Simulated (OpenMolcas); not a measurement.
# CH3Cl (chloromethane) at HF/6-31G

What is the vertical electron affinity of CH3Cl (chloromethane) at HF/6-31G? 

The results are computed with OpenMolcas 26.06.

**Measured values to compare with.**

NIST CCCBDB quotes, for the gas: dipole moment 1.87 D.

How close the calculation comes is told below.

## Step 1: The molecule

The species is CH3Cl (5 atoms), meant as a singlet with charge 0. SMILES: `CCl`. The coordinates come from a PBE0-D4/def2-TZVP relaxation.

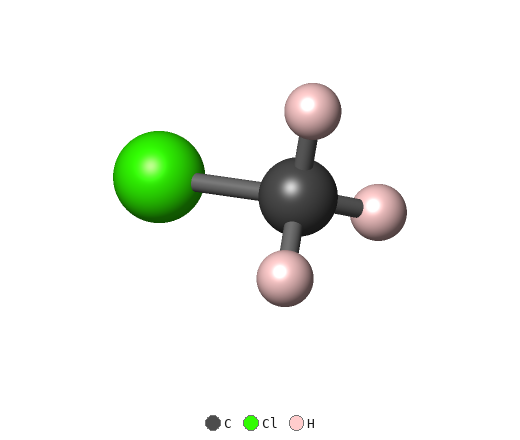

Viewed from a chosen angle; carbon dark grey, chlorine green, hydrogen pink.

## Step 2: Energy and gradient at HF/6-31G

Contents of geom.xyz:

```xyz
5

C     -0.120900     0.010000     0.051300
Cl     1.469400    -0.290800    -0.672500
H     -0.284800    -0.715400     0.844700
H     -0.880000    -0.097100    -0.720100
H     -0.133800     1.019700     0.455100
```

Contents of job.input:

```
* CH3Cl Hartree-Fock

&GATEWAY
  BasLib
  $CurrDir
  Coord
  geom.xyz
  Basis
  6-31G
  Group
  NoSym

&SEWARD

&SCF
  PrOrbitals
  1 1

&ALASKA
```

The basis set 6-31G is read from a file made from the Basis Set Exchange's data (not shown).

Started as:

```sh
$ export MOLCAS_MEM=1860
$ pymolcas job.input > job.log
```

Standard output, shortened:

```text
--- Start Module: gateway ---
[...]
--- Stop Module: gateway /rc=_RC_ALL_IS_WELL_ ---
[...]
      Basis functions           28
[...]
--- Start Module: scf ---
[...]
       Convergence after   9 Iterations
[...]
::    Total SCF energy                               -499.0534179620
[...]
      Total spin, S                                     0.0000000000
[...]
      Total electronic charge=   26.000000
      Total            charge=   -0.000000
[...]
      Dipole Moment (debye):
      Origin of the operator (angstrom)=    0.9726   -0.1968   -0.4464
                   X= -2.2438E+00               Y=  4.2446E-01               Z=  1.0212E+00           Total=  2.5015E+00
      Quadrupole Moment (debye*angstrom):
[...]
--- Stop Module: scf /rc=_RC_ALL_IS_WELL_ ---
--- Start Module: alaska ---
[...]
 *              Molecular gradients               *
 **************************************************
  Irreducible representation: a
 ------------------------------------------------------------------------------------------
                              X                       Y                       Z
 ------------------------------------------------------------------------------------------
  C1                3.81290346416208E-02   -7.26064251638747E-03   -1.72956900571060E-02
  CL2              -3.24246845159042E-02    6.14034601399704E-03    1.47562425250132E-02
  H3               -6.40253516142608E-04   -6.26704055563465E-03    6.36000058964514E-03
  H4               -5.70655419146338E-03   -1.04634600292813E-03   -6.89994172645658E-03
  H5                6.42457581870426E-04    8.43368306095282E-03    3.07938866890645E-03
 ------------------------------------------------------------------------------------------
--- Stop Module: alaska /rc=_RC_ALL_IS_WELL_ ---
[...]
```

It took 1.9 s on 1 thread of Arm Neoverse V1, shared host; peak memory 0.37 GiB.

## Step 3: The doublet anion

geom.xyz is that of step 2.

Contents of job.inp:

```
&GATEWAY
BASLIB=$CurrDir
COORD=geom.xyz
BASIS=6-31G
GROUP=NoSym
&SEWARD
&SCF
UHF
CHARGE=-1
SPIN=2
PRORBITALS=1 1
&ALASKA
```

The basis set 6-31G is read from a file made from the Basis Set Exchange's data (not shown).

Started as:

```sh
$ export MOLCAS_MEM=1860
$ pymolcas job.inp > job.log
```

Standard output, shortened:

```text
--- Start Module: gateway ---
[...]
--- Stop Module: gateway /rc=_RC_ALL_IS_WELL_ ---
[...]
      Basis functions           28
[...]
--- Start Module: scf ---
[...]
       Convergence after  17 Iterations
[...]
::    Total SCF energy                               -498.8890832652
[...]
      Total spin, S                                     0.5040392188
[...]
      Total electronic charge=   27.000000
      Total            charge=   -1.000000
[...]
      Dipole Moment (debye):
      Origin of the operator (angstrom)=    0.9726   -0.1968   -0.4464
                   X= -6.6109E-01               Y=  1.2504E-01               Z=  3.0103E-01           Total=  7.3709E-01
      Center of Charge (angstrom)
[...]
--- Stop Module: scf /rc=_RC_ALL_IS_WELL_ ---
--- Start Module: alaska ---
[...]
 *              Molecular gradients               *
 **************************************************
  Irreducible representation: a
 ------------------------------------------------------------------------------------------
                              X                       Y                       Z
 ------------------------------------------------------------------------------------------
  C1                1.98436877838356E-01   -3.75771224960263E-02   -9.02593222481176E-02
  CL2              -2.20471843257752E-01    4.17054226771540E-02    1.00341795848303E-01
  H3                7.28976366122436E-03   -1.02975055808030E-03   -3.65172986917184E-03
  H4                7.52424873264146E-03   -1.31627278398877E-03   -2.97212512473921E-03
  H5                7.22095302553401E-03   -1.78227683905696E-03   -3.45861860627394E-03
 ------------------------------------------------------------------------------------------
--- Stop Module: alaska /rc=_RC_ALL_IS_WELL_ ---
[...]
```

Run time: 2.2 s. Hardware: 1 thread of Arm Neoverse V1, shared host; peak memory 0.37 GiB.

## Step 4: What came out

Level: HF/6-31G.

| quantity | value |
| --- | --- |
| singlet CH3Cl: total energy | -499.05342 Eh |
| singlet CH3Cl: dipole moment | 2.50 D |
| singlet CH3Cl: HOMO energy | -11.87 eV |
| singlet CH3Cl: LUMO energy | 5.28 eV |
| singlet CH3Cl: HOMO–LUMO gap | 17.15 eV |
| singlet CH3Cl: largest force on an atom | 2.185 eV/Å |
| doublet anion: total energy | -498.88908 Eh |
| doublet anion: HOMO energy (highest over α and β) | 3.51 eV |
| doublet anion: LUMO energy (lowest over α and β) | 12.39 eV |
| doublet anion: ⟨S²⟩ | 0.758 |
| doublet anion: largest force on an atom | 12.639 eV/Å |
| vertical electron affinity (to the doublet anion) | -4.472 eV |

The anion lies 4.47 eV (431 kJ/mol) above the neutral: the electron isn't bound at this level, and such a value depends on the basis. Without diffuse functions anions come out too high. Hartree–Fock misses the correlation that binds many anions. The largest force (singlet CH3Cl) is 2.19 eV/Å: the shape isn't a stationary point for this species at this level. Mulliken charges (singlet CH3Cl) run from -0.61 on C1 to +0.22 on H3. At HF/6-31G: Experiment gives 1.87 D for the dipole moment (NIST CCCBDB), so the computed value is 0.63 D (34 %) too high. The HOMO (doublet anion) lies at positive energy, 3.51 eV: the electron is unbound at this level or held by a compact basis; values depend on the basis.
